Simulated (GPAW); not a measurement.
# X-ray absorption near the Ag L₃ edge of AgB₂

AgB₂, hexagonal, space group P6/mmm (No. 191), with a = 3.000 Å and c = 3.240 Å. The absorbing Ag atom has 12 B at 2.37 Å as nearest neighbours. The Ag L₃ edge was computed with PBE in GPAW, from dipole transitions into the empty bands. One of the 27 atoms of the repeated cell carries a core hole, and the excited electron sits in the lowest empty state. Each line is drawn as a Gaussian of 2.4 eV full width that widens to 3.5 eV at 25 eV.

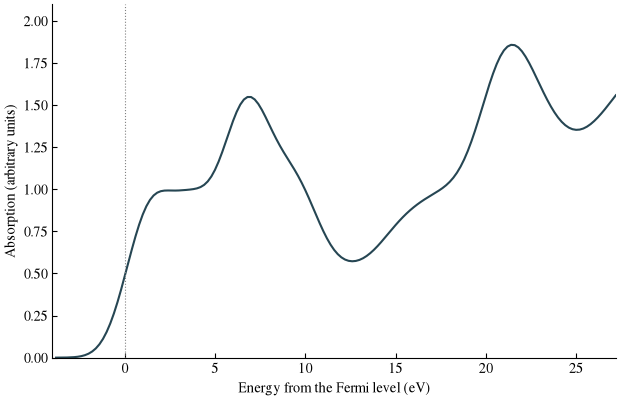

An L₃ edge shows transitions from the 2p level into empty d and, weakly, s states on the absorbing atom. The strongest maximum lies 21.5 eV above the Fermi level, with another at 6.9 eV. Only the L₃ part is shown: the L₂ edge isn't added. The cell is small for a core hole: its images are 6.1 Å away.

Wall times of the underlying runs (GPAW, PBE, AgB2, cutoff 430 eV), all on 4 MPI ranks of Arm Neoverse V2, shared host:

| run | atoms | k-mesh | spectrum's k-mesh | empty bands | core hole | wall time |
| --- | --- | --- | --- | --- | --- | --- |
| SCF | 3 | 9×9×8 | – | – | – | 5.6 s |
| core-level spectrum | 27 | 4×4×4 | 4×4×4 | 138 | XCH | 5.6 min |
